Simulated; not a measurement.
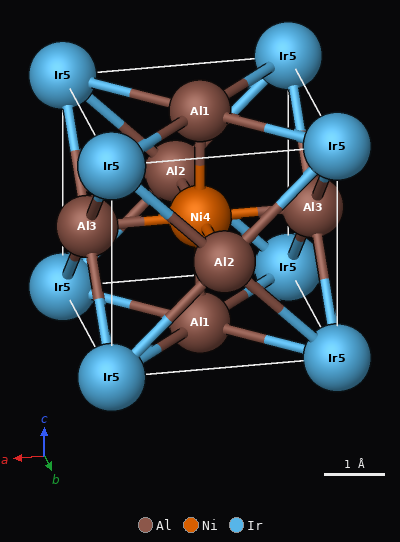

**Figure 1.** The structure as given in the input (ball-and-stick view of the cell of the calculation, seen at an oblique angle; atoms are numbered from 1 in the order of the input). An atom can appear more than once, as a periodic image.

## Al₃NiIr: geometry relaxation (part 1 of 3)

The run: geometry relaxation of Al₃NiIr (Pm-3m, 5 atoms in the cell). Method and program: DFT PBE, scalar-relativistic, plane waves, PAW, spin-polarised.

The structure was made by a generator, so it may or may not be a known phase. Figures and captions count atoms from 1; the log counts them from 0 in places.

### The program's output
```
Engine: dft, aarch64-unknown-linux-gnu
Pseudopotentials: kind: paw
Pseudopotential: Al, paw, valence charge 3, recommended cutoff 420 eV (normal), Al.paw
Pseudopotential: Ni, paw, valence charge 18, recommended cutoff 420 eV (normal), Ni.paw
Pseudopotential: Ir, paw, valence charge 17, recommended cutoff 420 eV (normal), Ir.paw
Functional definition: PBE
  parameter kappa = 0.804
  parameter beta = 0.06672455060314922
  exchange = pbe_x(kappa = kappa, mu = beta*pi^2/3)
  correlation = pbe_c(beta = beta)
Crystal: 5 atoms, lattice volume = 59.346 Å³
Basis set: ecut = 420 eV, 1189 PW (Γ), exchange–correlation on 54×54×54 points (8 copies of the dense FFT grid, shifted against one another)
Bands: 28, of which v1, the nominal top of the filled ones, is band 22 counted from 1 (21 counted from 0)
Symmetry: 48 space group operations
Space group: Pm-3m (ITA 221), of the structure as read, at distance tolerance 3.9e-5 Å
Magnetic group: BNS 221.92 (UNI 1594), of the structure as read, at distance tolerance 3.9e-5 Å
k-points: 10 of 64
Non-local potential: Al, projectors of the file, l = 0: 2, l = 1: 2, l = 2: 1
Non-local potential: Ni, projectors of the file, l = 0: 3, l = 1: 2, l = 2: 3, l = 3: 1
Non-local potential: Ir, projectors of the file, l = 0: 3, l = 1: 2, l = 2: 2, l = 3: 1
PAW form: soft (Blöchl's): semilocal exchange-correlation on the pseudo side does not see the compensation charge
PAW one-centre angular grid: Al, 110 points (default); XC on 64 Gauss nodes
PAW one-centre angular grid: Ni, 590 points (default); XC on 64 Gauss nodes
PAW one-centre angular grid: Ir, 590 points (default); XC on 64 Gauss nodes
Initial density: superposition of atomic densities (chi_scale 0.1, normalization cell, long waves kept (reshape's long-wave potential 0.00 eV rms))
Starting moments: Σ|m| = 2 μB on 1 of 5 sites
Initial wavefunctions: pseudopotential atomic-orbital guess
Functional: x = pbe(κ = 0.804, μ = 0.2195149727645171), c = pbe(β = 0.06672455060314922)
SCF iter   1: F=—  HF=-19390.080787 eV  |F-HF|=—  |Δ(HF+E_count)|=         —  Δρ=2.22e-1 (↑4.77e-2 ↓2.22e-1)  dr2=4.16e1  dr2_m=6.90e0  M=0.192 μB ∫|m|=0.207 μB  β_m=0.30  ethr=3.10e-3  ⟨swp⟩=6.6  Hψ=2607  notcnv=0
preconditioner: auto → Kerker (q_TF=auto, 2.596 Å⁻¹)  [metal: Δε(μ)=0.061 eV  Ē_g=9.906 eV  σ=0.100 eV  W_gap=0.33  n_scr=18 (ndim 8)  ℏωp=25.5 eV  f_vac=0.000  D(μ)=4.33/eV (n_scr^D=56)]
spin=Collinear: Kerker preconditioning applied to the charge; magnetization (m = ρ↑ − ρ↓) channel mixes plain (no charge-response kernel on spin).
SCF iter   2: F=—  HF=-19384.455958 eV  |F-HF|=—  |Δ(HF+E_count)|=    5.62e0  Δρ=1.17e-1 (↑1.03e-1 ↓1.17e-1)  dr2=4.99e0  dr2_m=6.11e0  M=0.035 μB ∫|m|=0.395 μB  β_m=0.30  ethr=3.10e-3  ⟨swp⟩=3.8  Hψ=1465  notcnv=0  defer=24
preconditioner: auto → Resta (q_TF=auto, 2.596 Å⁻¹)  ε∞=9.3  [insulator: Δε(μ)=0.237 eV  Ē_g=8.874 eV  σ=0.100 eV  W_gap=0.83  n_scr=18 (ndim 8)  ℏωp=25.5 eV  f_vac=0.000  D(μ)=0.82/eV (n_scr^D=0)  ε∞_Penn≈9.3]
spin=Collinear: Resta preconditioning applied to the charge; magnetization (m = ρ↑ − ρ↓) channel mixes plain (no charge-response kernel on spin).
SCF iter   3: F=—  HF=-19383.333117 eV  |F-HF|=—  |Δ(HF+E_count)|=    1.12e0  Δρ=1.10e-1 (↑1.03e-1 ↓1.10e-1)  dr2=2.04e0  dr2_m=5.98e0  M=0.031 μB ∫|m|=0.436 μB  β_m=0.30  ethr=3.10e-3  ⟨swp⟩=2.5  Hψ=911  notcnv=0  defer=23
SCF iter   4: F=—  HF=-19382.547478 eV  |F-HF|=—  |Δ(HF+E_count)|=   7.86e-1  Δρ=1.11e-1 (↑1.11e-1 ↓9.21e-2)  dr2=2.68e-1  dr2_m=5.57e0  M=0.030 μB ∫|m|=0.545 μB  β_m=0.30  ethr=3.10e-3  ⟨swp⟩=3.0  Hψ=982  notcnv=0  defer=22
SCF iter   5: F=—  HF=-19382.882684 eV  |F-HF|=—  |Δ(HF+E_count)|=   3.35e-1  Δρ=7.91e-2 (↑7.91e-2 ↓7.30e-2)  dr2=3.04e-2  dr2_m=3.14e0  M=0.031 μB ∫|m|=0.415 μB  β_m=0.30  ethr=6.10e-4  ⟨swp⟩=2.5  Hψ=945  notcnv=0  defer=18
Mixer restart at iter 5: flushing history
spin-set hold released at iteration 5 (the charge has settled, or the pull on large starting moments outlasts its swing): the magnetisation degrees of freedom join the quasi-Newton model from the next iteration; the mixer history was flushed
SCF iter   6: F=—  HF=-19383.064315 eV  |F-HF|=—  |Δ(HF+E_count)|=   1.82e-1  Δρ=6.05e-2 (↑6.05e-2 ↓5.41e-2)  dr2=2.36e-2  dr2_m=1.78e0  M=0.028 μB ∫|m|=0.319 μB  β_m=0.65  ethr=6.91e-5  ⟨swp⟩=2.0  Hψ=799  notcnv=0  defer=18
SCF iter   7: F=—  HF=-19383.313701 eV  |F-HF|=—  |Δ(HF+E_count)|=   2.49e-1  Δρ=1.02e-2 (↑7.16e-3 ↓1.02e-2)  dr2=1.08e-1  dr2_m=1.68e-3  M=-0.007 μB ∫|m|=0.035 μB  β_m=0.50  ethr=5.35e-5  ⟨swp⟩=2.5  Hψ=1026  notcnv=0  defer=18
SCF iter   8: F=—  HF=-19383.297978 eV  |F-HF|=—  |Δ(HF+E_count)|=   1.57e-2  Δρ=2.02e-3 (↑2.02e-3 ↓9.90e-4)  dr2=8.51e-4  dr2_m=1.12e-3  M=-0.009 μB ∫|m|=0.035 μB  β_m=0.59  ethr=5.35e-5  ⟨swp⟩=2.0  Hψ=1235  notcnv=0  defer=18
SCF iter   9: F=—  HF=-19383.299080 eV  |F-HF|=—  |Δ(HF+E_count)|=   1.10e-3  Δρ=1.53e-3 (↑8.53e-4 ↓1.53e-3)  dr2=1.86e-3  dr2_m=2.38e-4  M=-0.005 μB ∫|m|=0.019 μB  β_m=0.80  ethr=1.94e-6  ⟨swp⟩=2.4  Hψ=981  notcnv=0  defer=18
SCF iter  10: F=—  HF=-19383.299372 eV  |F-HF|=—  |Δ(HF+E_count)|=   2.91e-4  Δρ=9.20e-4 (↑6.02e-4 ↓9.20e-4)  dr2=8.64e-4  dr2_m=5.41e-5  M=-0.002 μB ∫|m|=0.009 μB  β_m=0.63  ethr=1.94e-6  ⟨swp⟩=2.1  Hψ=767  notcnv=0  defer=18
SCF iter  11: F=—  HF=-19383.299283 eV  |F-HF|=—  |Δ(HF+E_count)|=   8.91e-5  Δρ=1.75e-4 (↑1.10e-4 ↓1.75e-4)  dr2=2.56e-5  dr2_m=5.43e-6  M=-0.001 μB ∫|m|=0.003 μB  β_m=0.74  ethr=1.94e-6  ⟨swp⟩=2.4  Hψ=783  notcnv=0  defer=18
SCF iter  12: F=—  HF=-19383.299606 eV  |F-HF|=—  |Δ(HF+E_count)|=   3.24e-4  Δρ=7.51e-5 (↑7.51e-5 ↓3.28e-5)  dr2=4.09e-6  dr2_m=5.13e-7  M=-0.000 μB ∫|m|=0.001 μB  β_m=0.87  ethr=5.83e-8  ⟨swp⟩=2.0  Hψ=812  notcnv=0  defer=18
iter 13 did not close the SCF: its close was put off for a magnetic moment that had not settled (scf_convergence_deferred on its scf_iter line)
SCF iter  13: F=-19383.299607 eV  HF=-19383.299607 eV  |F-HF|=9.84e-9  |Δ(HF+E_count)|=   3.36e-7  Δρ=9.22e-6 (↑7.35e-6 ↓9.22e-6)  dr2=5.24e-8  dr2_m=2.67e-8  M=-0.000 μB ∫|m|=0.000 μB  β_m=0.84  ethr=2.27e-10  ⟨swp⟩=8.1  Hψ=2949  notcnv=0
iter 14 did not close the SCF: its close was put off for a magnetic moment that had not settled (scf_convergence_deferred on its scf_iter line)
SCF iter  14: F=-19383.299607 eV  HF=-19383.299607 eV  |F-HF|=6.93e-9  |Δ(HF+E_count)|=   3.06e-8  Δρ=4.29e-6 (↑2.79e-6 ↓4.29e-6)  dr2=1.43e-8  dr2_m=1.32e-9  M=-0.000 μB ∫|m|=0.000 μB  β_m=0.92  ethr=1.19e-10  ⟨swp⟩=1.9  Hψ=1749  notcnv=0
SCF iter  15: F=-19383.299607 eV  HF=-19383.299607 eV  |F-HF|=7.28e-12  |Δ(HF+E_count)|=   1.15e-9  Δρ=2.40e-7 (↑2.30e-7 ↓2.40e-7)  dr2=2.90e-11  dr2_m=1.97e-11  M=-0.000 μB ∫|m|=0.000 μB  ethr=3.25e-11  ⟨swp⟩=1.8  Hψ=1639  notcnv=0
WARN: the starting moments were not kept: the SCF closed with an absolute magnetisation of 7.3e-6 μB, where they sum to 2 μB in size (1 site). That is at most 0.1 of that sum. Measured as dr2_m measures the in/out step, that magnetisation stands 6.2e-12 eV from none, at or under the dr2_threshold of 1.0e-7 eV: it is no larger than a step whose dr2_m would equal this threshold. The system may hold no moment; this SCF shows only that its start led to no more than that. To try another start: raise the starting moments (crystal.atoms[].spin, magnetization.per_species, magnetization.initial_magnetization, or on a non-collinear deck that types none of these the spinor_matrix: blocks that start its atoms; where the total moment is fixed, keep their sum and leave initial_magnetization as it is; typed ones take the place of any that the run laid by itself, positive ones on a crystal's lanthanoids without a Hubbard term where scf.initial_density.shell_occupations: [] is typed) or, if the notice of its spin-set hold's release reads "site moments contracting" or "site moments show no strong build", lengthen the hold (scf.mixing.spin_hold: { on: { confirm: 4 } }). Each may lead to a state that holds a moment. A second SCF, from the converged charge density, with the starting moments and any scf.initial_density.shell_occupations laid on it anew, would have followed, and was not run: the deck does not ask for one (magnetization.retry_lost_moments is false, the default). To let it run, set magnetization.retry_lost_moments: true and run the deck again, where that key's refused combinations let it; where memory then withholds it, that run's warning says so.
SCF 1 converged in 15 iterations: F = -19383.299607 eV  dr2 = 2.90e-11
  greatest PAW one-centre occupation: 1.002 electrons in one spin orbital (limit 2), on the Ni atom at site 3 (counted from 0), in its partial waves of l = 1
relax step   1: F+E_penalty+E_count = -19383.29960664 eV  Δ(F+E_penalty+E_count) = +0.000e0 eV  max|allowed force component| = 9.401e-29 eV/Å  Δτ_max = 0.0000 Å  P = +66.200 GPa  Ω = 59.346 Å³  (15 SCF iters, dr2 threshold 1.00e-7 eV, accepted)
Crystal: 5 atoms, lattice volume = 68.455 Å³
Basis set: ecut = 420 eV, 1357 PW (Γ), exchange–correlation on 54×54×54 points (8 copies of the dense FFT grid, shifted against one another)
Initial density: handed on by an earlier stage of this run
Starting moments: Σ|m| = 2 μB on 1 of 5 sites; this step starts from the density that it was given
Initial wavefunctions: those handed on with the density
SCF iter   1: F=—  HF=-19386.096499 eV  |F-HF|=—  |Δ(HF+E_count)|=         —  Δρ=3.63e-2 (↑2.24e-2 ↓3.63e-2)  dr2=2.75e0  dr2_m=6.37e-2  M=-0.008 μB ∫|m|=0.022 μB  β_m=0.30  ethr=3.10e-3  ⟨swp⟩=7.6  Hψ=2738  notcnv=0
preconditioner: auto → Resta (q_TF=auto, 2.535 Å⁻¹)  ε∞=11.8  [insulator: Δε(μ)=0.195 eV  Ē_g=7.232 eV  σ=0.100 eV  W_gap=0.81  n_scr=18 (ndim 8)  ℏωp=23.7 eV  f_vac=0.000  D(μ)=0.90/eV (n_scr^D=6)  ε∞_Penn≈11.8]
spin=Collinear: Resta preconditioning applied to the charge; magnetization (m = ρ↑ − ρ↓) channel mixes plain (no charge-response kernel on spin).
SCF iter   2: F=—  HF=-19385.879530 eV  |F-HF|=—  |Δ(HF+E_count)|=   2.17e-1  Δρ=2.17e-2 (↑2.17e-2 ↓1.33e-2)  dr2=3.66e-1  dr2_m=3.28e-2  M=-0.006 μB ∫|m|=0.015 μB  β_m=0.26  ethr=3.10e-3  ⟨swp⟩=2.9  Hψ=1094  notcnv=0  defer=17
SCF iter   3: F=—  HF=-19385.816200 eV  |F-HF|=—  |Δ(HF+E_count)|=   6.33e-2  Δρ=7.58e-3 (↑6.08e-3 ↓7.58e-3)  dr2=8.64e-2  dr2_m=2.14e-2  M=-0.005 μB ∫|m|=0.012 μB  β_m=0.40  ethr=8.31e-4  ⟨swp⟩=2.4  Hψ=1036  notcnv=0  defer=14
SCF iter   4: F=—  HF=-19385.802894 eV  |F-HF|=—  |Δ(HF+E_count)|=   1.33e-2  Δρ=2.86e-3 (↑2.61e-3 ↓2.86e-3)  dr2=1.36e-2  dr2_m=2.83e-3  M=-0.002 μB ∫|m|=0.004 μB  β_m=0.52  ethr=1.96e-4  ⟨swp⟩=1.5  Hψ=725  notcnv=0  defer=16
SCF iter   5: F=—  HF=-19385.800057 eV  |F-HF|=—  |Δ(HF+E_count)|=   2.84e-3  Δρ=1.01e-3 (↑8.17e-4 ↓1.01e-3)  dr2=1.42e-3  dr2_m=8.19e-6  M=-0.000 μB ∫|m|=0.001 μB  β_m=0.76  ethr=3.09e-5  ⟨swp⟩=2.0  Hψ=797  notcnv=0  defer=16
SCF iter   6: F=—  HF=-19385.799862 eV  |F-HF|=—  |Δ(HF+E_count)|=   1.94e-4  Δρ=2.06e-4 (↑1.95e-4 ↓2.06e-4)  dr2=1.38e-4  dr2_m=7.22e-7  M=-0.000 μB ∫|m|=0.001 μB  β_m=0.71  ethr=3.22e-6  ⟨swp⟩=2.0  Hψ=838  notcnv=0  defer=15
SCF iter   7: F=—  HF=-19385.799847 eV  |F-HF|=—  |Δ(HF+E_count)|=   1.55e-5  Δρ=1.82e-4 (↑1.82e-4 ↓1.81e-4)  dr2=6.67e-5  dr2_m=5.60e-8  M=0.000 μB ∫|m|=0.000 μB  β_m=0.86  ethr=3.13e-7  ⟨swp⟩=2.2  Hψ=847  notcnv=0  defer=15
SCF iter   8: F=—  HF=-19385.799840 eV  |F-HF|=—  |Δ(HF+E_count)|=   6.51e-6  Δρ=1.01e-5 (↑1.01e-5 ↓8.80e-6)  dr2=3.18e-7  dr2_m=1.40e-9  M=0.000 μB ∫|m|=0.000 μB  β_m=0.93  ethr=1.52e-7  ⟨swp⟩=2.1  Hψ=675  notcnv=0  defer=15
iter 9 did not close the SCF: its close was put off until two iterations running show no level that it waits for move by more than its bar (scf_convergence_deferred on its scf_iter line)
SCF iter   9: F=-19385.799840 eV  HF=-19385.799840 eV  |F-HF|=6.77e-8  |Δ(HF+E_count)|=   1.08e-8  Δρ=6.40e-6 (↑6.06e-6 ↓6.40e-6)  dr2=9.45e-8  dr2_m=3.50e-11  M=0.000 μB ∫|m|=0.000 μB  β_m=0.96  ethr=7.22e-10  ⟨swp⟩=6.5  Hψ=2426  notcnv=0
iter 10 did not close the SCF: its close was put off until two iterations running show no level that it waits for move by more than its bar (scf_convergence_deferred on its scf_iter line)
SCF iter  10: F=-19385.799840 eV  HF=-19385.799840 eV  |F-HF|=3.57e-9  |Δ(HF+E_count)|=   1.14e-8  Δρ=1.21e-6 (↑1.21e-6 ↓1.18e-6)  dr2=2.48e-9  dr2_m=3.96e-12  M=0.000 μB ∫|m|=0.000 μB  β_m=0.91  ethr=2.15e-10  ⟨swp⟩=1.9  Hψ=1543  notcnv=0
SCF iter  11: F=-19385.799840 eV  HF=-19385.799840 eV  |F-HF|=6.91e-11  |Δ(HF+E_count)|=  6.80e-10  Δρ=2.47e-7 (↑2.47e-7 ↓2.05e-7)  dr2=1.25e-10  dr2_m=1.62e-12  M=-0.000 μB ∫|m|=0.000 μB  ethr=5.63e-12  ⟨swp⟩=1.0  Hψ=1543  notcnv=0
the starting moments were not kept: the SCF closed with an absolute magnetisation of 9.6e-7 μB, where they sum to 2 μB in size (1 site). That is at most 0.1 of that sum. Measured as dr2_m measures the in/out step, that magnetisation stands 7.1e-14 eV from none, at or under the dr2_threshold of 5.0e-7 eV: it is no larger than a step whose dr2_m would equal this threshold.
SCF 2 converged in 11 iterations: F = -19385.799840 eV  dr2 = 1.25e-10
[... from here on the iterations of each SCF are left out, up to the last one ...]
relax step   2: F+E_penalty+E_count = -19385.79984014 eV  Δ(F+E_penalty+E_count) = -2.500e0 eV  max|allowed force component| = 6.745e-30 eV/Å  Δτ_max = 0.0000 Å  P = +26.071 GPa  Ω = 68.455 Å³  energy of the carried Pulay correction = -5.283e-3 eV  (11 SCF iters, dr2 threshold 5.00e-7 eV, accepted)
Crystal: 5 atoms, lattice volume = 76.012 Å³
Basis set: ecut = 420 eV, 1503 PW (Γ), exchange–correlation on 54×54×54 points (8 copies of the dense FFT grid, shifted against one another)
preconditioner: auto → Resta (q_TF=auto, 2.491 Å⁻¹)  ε∞=12.6  [insulator: Δε(μ)=0.120 eV  Ē_g=6.608 eV  σ=0.100 eV  W_gap=0.60  n_scr=18 (ndim 8)  ℏωp=22.5 eV  f_vac=0.000  D(μ)=1.69/eV (n_scr^D=6)  ε∞_Penn≈12.6]
spin=Collinear: Resta preconditioning applied to the charge; magnetization (m = ρ↑ − ρ↓) channel mixes plain (no charge-response kernel on spin).
the starting moments were not kept: the SCF closed with an absolute magnetisation of 8.0e-6 μB, where they sum to 2 μB in size (1 site). That is at most 0.1 of that sum. Measured as dr2_m measures the in/out step, that magnetisation stands 5.8e-12 eV from none, at or under the dr2_threshold of 5.0e-7 eV: it is no larger than a step whose dr2_m would equal this threshold.
SCF 3 converged in 9 iterations: F = -19386.535704 eV  dr2 = 1.74e-8
relax step   3: F+E_penalty+E_count = -19386.53570410 eV  Δ(F+E_penalty+E_count) = -7.359e-1 eV  max|allowed force component| = 1.419e-29 eV/Å  Δτ_max = 0.0000 Å  P = +6.753 GPa  Ω = 76.012 Å³  energy of the carried Pulay correction = -9.132e-3 eV  (9 SCF iters, dr2 threshold 5.00e-7 eV, accepted)
Crystal: 5 atoms, lattice volume = 80.751 Å³
Basis set: ecut = 420 eV, 1575 PW (Γ), exchange–correlation on 54×54×54 points (8 copies of the dense FFT grid, shifted against one another)
preconditioner: auto → Resta (q_TF=auto, 2.466 Å⁻¹)  ε∞=13.1  [insulator: Δε(μ)=0.168 eV  Ē_g=6.280 eV  σ=0.100 eV  W_gap=0.76  n_scr=18 (ndim 8)  ℏωp=21.9 eV  f_vac=0.000  D(μ)=2.03/eV (n_scr^D=18)  ε∞_Penn≈13.1]
spin=Collinear: Resta preconditioning applied to the charge; magnetization (m = ρ↑ − ρ↓) channel mixes plain (no charge-response kernel on spin).
the starting moments were not kept: the SCF closed with an absolute magnetisation of 9.5e-7 μB, where they sum to 2 μB in size (1 site). That is at most 0.1 of that sum. Measured as dr2_m measures the in/out step, that magnetisation stands 1.7e-13 eV from none, at or under the dr2_threshold of 5.0e-7 eV: it is no larger than a step whose dr2_m would equal this threshold.
SCF 4 converged in 10 iterations: F = -19386.602284 eV  dr2 = 2.71e-10
relax step   4: F+E_penalty+E_count = -19386.60228367 eV  Δ(F+E_penalty+E_count) = -6.658e-2 eV  max|allowed force component| = 2.104e-30 eV/Å  Δτ_max = 0.0000 Å  P = -1.750 GPa  Ω = 80.751 Å³  energy of the carried Pulay correction = -1.134e-2 eV  (10 SCF iters, dr2 threshold 5.00e-7 eV, accepted)
Crystal: 5 atoms, lattice volume = 79.650 Å³
Basis set: ecut = 420 eV, 1551 PW (Γ), exchange–correlation on 54×54×54 points (8 copies of the dense FFT grid, shifted against one another)
preconditioner: auto → Resta (q_TF=auto, 2.471 Å⁻¹)  ε∞=12.7  [insulator: Δε(μ)=0.274 eV  Ē_g=6.427 eV  σ=0.100 eV  W_gap=0.92  n_scr=18 (ndim 8)  ℏωp=22.0 eV  f_vac=0.000  D(μ)=1.11/eV (n_scr^D=6)  ε∞_Penn≈12.7]
spin=Collinear: Resta preconditioning applied to the charge; magnetization (m = ρ↑ − ρ↓) channel mixes plain (no charge-response kernel on spin).
the starting moments were not kept: the SCF closed with an absolute magnetisation of 4.3e-6 μB, where they sum to 2 μB in size (1 site). That is at most 0.1 of that sum. Measured as dr2_m measures the in/out step, that magnetisation stands 8.7e-12 eV from none, at or under the dr2_threshold of 5.0e-7 eV: it is no larger than a step whose dr2_m would equal this threshold.
SCF 5 converged in 8 iterations: F = -19386.608705 eV  dr2 = 1.59e-8
```

The PBE cell relaxation behind this (5 atoms in its input) took 26 s of wall time on one thread of Arm Neoverse V1, with a peak memory of 0.36 GiB. The command was `dft run input.yaml --threads 1 --pin off --max-ram 2560MiB --backend cpu --events-out ev --progress --plain --runs-dir out`. The host was shared, and the program was a development build.
